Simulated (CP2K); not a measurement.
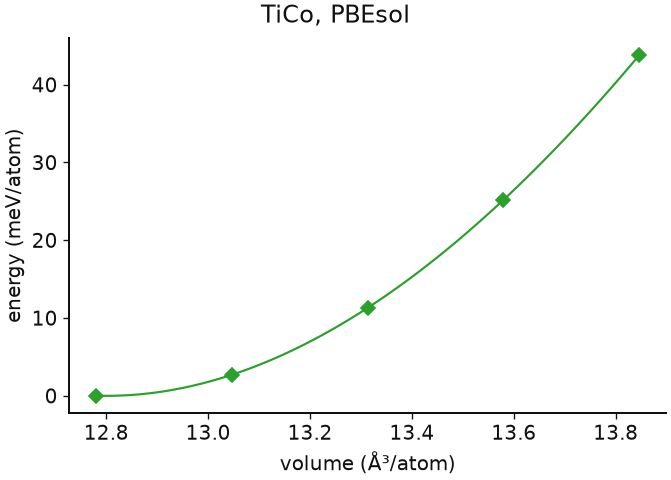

Plotted: energy against volume for TiCo, space group Pm-3m (No. 221).

Starting cell:
```xyz
2
Lattice="2.9861 0.0000 0.0000 0.0000 2.9861 0.0000 0.0000 0.0000 2.9861" Properties=species:S:1:pos:R:3 pbc="T T T"
Co    1.4931    1.4931    1.4931
Ti    0.0000    0.0000    0.0000
```

How it was computed, with CP2K 2026.2: DFT in Gaussian orbitals with a plane-wave density, collinear spins; energies at scaled volumes of the given cell, shape and fractions fixed, counted from the fit's minimum, third-order Birch-Murnaghan fit. Level: PBEsol, collinear spin.

- k mesh: 9×9×9
- occupations: Fermi–Dirac
- smearing width: 0.01 eV
- potentials: GTH PBE with UZH TZVP basis (short range sets on d metals)
- density cutoff: 11560 eV
- program settings: ngrids 5, basis sets Co TZVP-MOLOPT-PBE-GTH-q17, basis sets Ti TZVP-MOLOPT-SR-GTH-q12, cutoff ry 850 Ry, rel cutoff ry 60 Ry

From this curve and the settings, what does the calculation give for the pressure at the same points?

The pressure falls from 0.26 GPa at volume 12.78 Å³/atom to −12.47 GPa at 13.85 Å³/atom, and changes sign near 12.80 Å³/atom.

```json
{"volume (Å³/atom)": "12.78", "pressure (GPa)": "0.26"}
{"volume (Å³/atom)": "13.05", "pressure (GPa)": "-3.46"}
{"volume (Å³/atom)": "13.31", "pressure (GPa)": "-6.81"}
{"volume (Å³/atom)": "13.58", "pressure (GPa)": "-9.81"}
{"volume (Å³/atom)": "13.85", "pressure (GPa)": "-12.47"}
```

Note: the fit and the printed pressures don't fully agree, or the minimum lies near the end of the range.

Time and hardware: the PBEsol equation of state behind this (2 atoms in its input) took 18 min (wall time) on one thread of Intel Xeon 6975P-C (Granite Rapids). The host was shared, so the time is rough.
